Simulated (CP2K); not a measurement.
## Energy of LiRh along an even scaling of the cell

System: LiRh (2 atoms in the cell).
Method: Kohn-Sham DFT of a periodic cell, PBEsol, GTH-PBE with UZH-TZVP basis, no spin polarisation (CP2K 2026.2).

The 6 runs differ only in the geometry, by an even scaling of the cell at fixed fractional positions. The structure derives from a Materials Project entry.

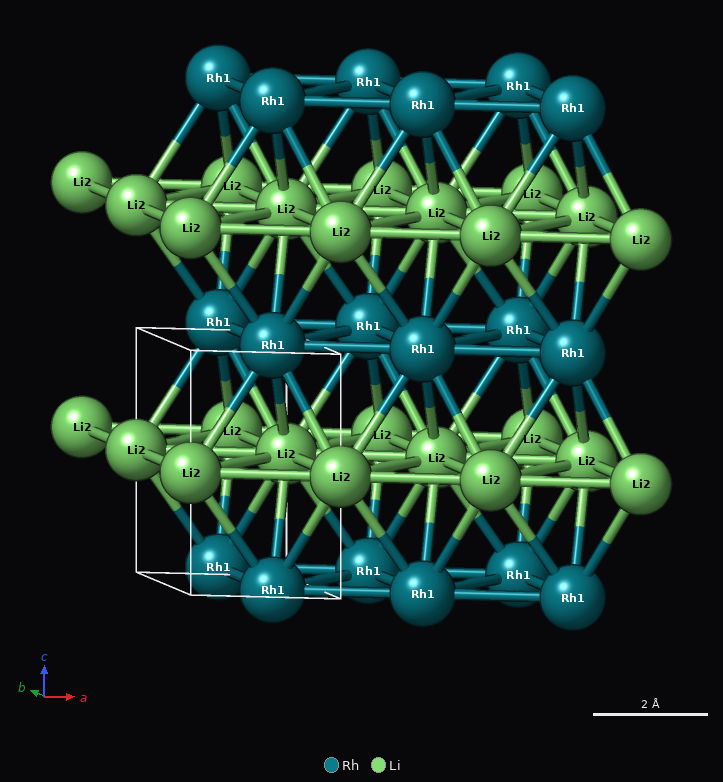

Figure 1. The structure of run 4 (ball-and-stick view of the cell of the calculation, repeated 3 × 2 × 2, seen slightly off an axis; atoms are numbered from 1 in the order of the input). An atom can appear more than once, as a periodic image.

## Input of run 4
```
&GLOBAL
  PROJECT lirh_eos
  RUN_TYPE ENERGY_FORCE
  PRINT_LEVEL LOW
&END GLOBAL
&FORCE_EVAL
  METHOD QS
  STRESS_TENSOR ANALYTICAL
  &DFT
    BASIS_SET_FILE_NAME BASIS_MOLOPT_UZH
    POTENTIAL_FILE_NAME POTENTIAL_UZH
    WFN_RESTART_FILE_NAME previous-RESTART.kp
    &MGRID
      CUTOFF 450
      REL_CUTOFF 60
      NGRIDS 5
    &END MGRID
    &QS
      METHOD GPW
      EPS_DEFAULT 1.0E-10
    &END QS
    &KPOINTS
      SCHEME MONKHORST-PACK 11 11 6
      GAMMA_CENTERED T
      SYMMETRY T
      SYMMETRY_BACKEND SPGLIB
    &END KPOINTS
    &SCF
      SCF_GUESS RESTART
      EPS_SCF 1.0E-6
      MAX_SCF 100
      ADDED_MOS 13
      CHOLESKY OFF
      EPS_EIGVAL 1.0E-7
      &DIAGONALIZATION ON
        ALGORITHM STANDARD
      &END DIAGONALIZATION
      &MIXING ON
        METHOD BROYDEN_MIXING
        ALPHA 0.4
        BETA 1.5
        NBUFFER 8
      &END MIXING
      &SMEAR ON
        METHOD FERMI_DIRAC
        ELECTRONIC_TEMPERATURE [K] 580.226
      &END SMEAR
    &END SCF
    &XC
      &XC_FUNCTIONAL
        &GGA_X_PBE_SOL
        &END GGA_X_PBE_SOL
        &GGA_C_PBE_SOL
        &END GGA_C_PBE_SOL
      &END XC_FUNCTIONAL
    &END XC
    &PRINT
      &KPOINTS ON
      &END KPOINTS
      &MULLIKEN ON
      &END MULLIKEN
      &MO ON
        ENERGIES T
        OCCUPATION_NUMBERS T
        &EACH
          QS_SCF 0
        &END EACH
        ADD_LAST NUMERIC
      &END MO
    &END PRINT
  &END DFT
  &SUBSYS
    &CELL
      ABC 2.6698658758 2.6698658758 4.3552582544
      ALPHA_BETA_GAMMA 90.0000000000 90.0000000000 120.0000000004
      PERIODIC XYZ
    &END CELL
    &COORD
      Rh  1.3349329380 0.7707238910 0.0000000000
      Li  0.0000000000 0.0000000000 2.1776291272
    &END COORD
    &KIND Rh
      BASIS_SET TZVP-MOLOPT-PBE-GTH-q17
      POTENTIAL GTH-PBE-q17
    &END KIND
    &KIND Li
      BASIS_SET TZVP-MOLOPT-PBE-GTH-q3
      POTENTIAL GTH-PBE-q3
    &END KIND
    &PRINT
      &ATOMIC_COORDINATES ON
      &END ATOMIC_COORDINATES
      &CELL ON
      &END CELL
    &END PRINT
  &END SUBSYS
  &PRINT
    &FORCES ON
    &END FORCES
    &STRESS_TENSOR ON
    &END STRESS_TENSOR
  &END PRINT
&END FORCE_EVAL
```

Command:
```bash
OMP_NUM_THREADS=1 cp2k.psmp -i lirh_eos.inp -o lirh_eos.out
```

Run 3 has the same physical settings and fractional positions; its lattice vectors (Å) are:
```
   2.634499    0.000000    0.000000
  -1.317250    2.281543    0.000000
   0.000000    0.000000    4.297566
```

## Results, with one run withheld

```csv
run,volume per atom (Å³),"free energy per atom, from the lowest run given (meV)",pressure (GPa)
1,12.389,8.19,6.64
2,12.652,0.00,3.40
3,12.916,?,?
4,13.443,3.39,−4.35
5,13.707,12.25,−6.37
6,13.970,24.24,−8.17
```

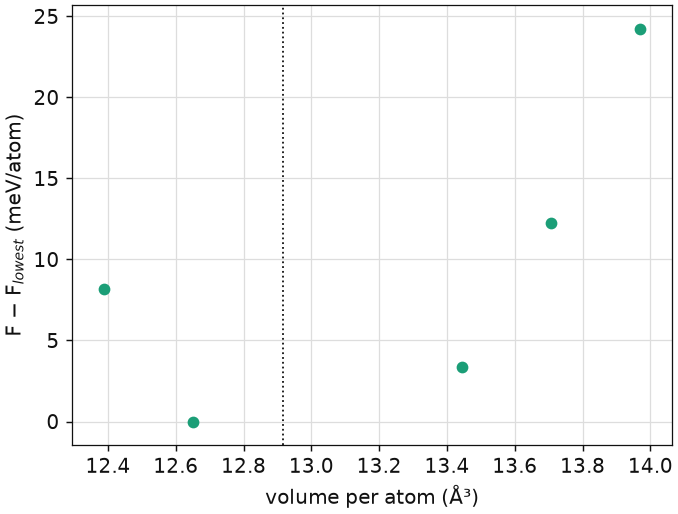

Figure 2. Free energy per atom of the runs given; the dotted line marks run 3.

What should run 3 give?

A cubic polynomial in V^(−2/3) (the Birch–Murnaghan form), fitted to the 5 runs given, misses them by under 0.01 meV per atom. With x = V^(−2/3) − 0.17896 Å⁻², it reads F = −1.4941 − 1599.8 x + 3.5838e+05 x² + 6.6226e+05 x³ (meV per atom). At run 3 it gives −3.19 meV per atom, and the run itself gives −3.17. The slope of the fit gives a pressure −dF/dV of 0.52 GPa there, and the run prints 0.51 GPa. The fit has its minimum at 12.967 Å³ per atom, where V d²F/dV² gives 131 GPa. Cell shape and fractional positions are held, so this is the stiffness under even scaling; the relaxed bulk modulus wasn't computed.

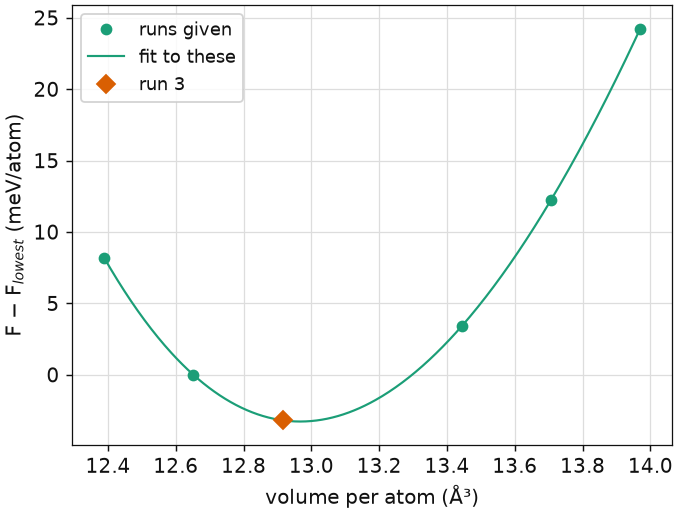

Figure 3. The fit and the withheld run.

## Some lines of the output (run 3)
```
[...]
 CELL| Volume [angstrom^3]:                                            25.831483
 CELL_REF| Volume [angstrom^3]:                                        25.831483
                        Smear method:                                FERMI_DIRAC
  Step     Update method      Time    Convergence         Total energy    Change
  Fermi energy:                                                 0.35031019028016
  Total energy:                                              -116.85262141199523
  Total energy (extrapolated to T->0):                       -116.85237810607063
 MO| E(Fermi):            0.350310 a.u.          9.532425 eV
```

Time and hardware: 6 timed runs behind this (PBEsol single point; inputs of 2 atoms) took 65 s to 1.7 min of wall time each (median 73 s), on one thread of Arm Neoverse V2. The hosts were shared with other jobs.
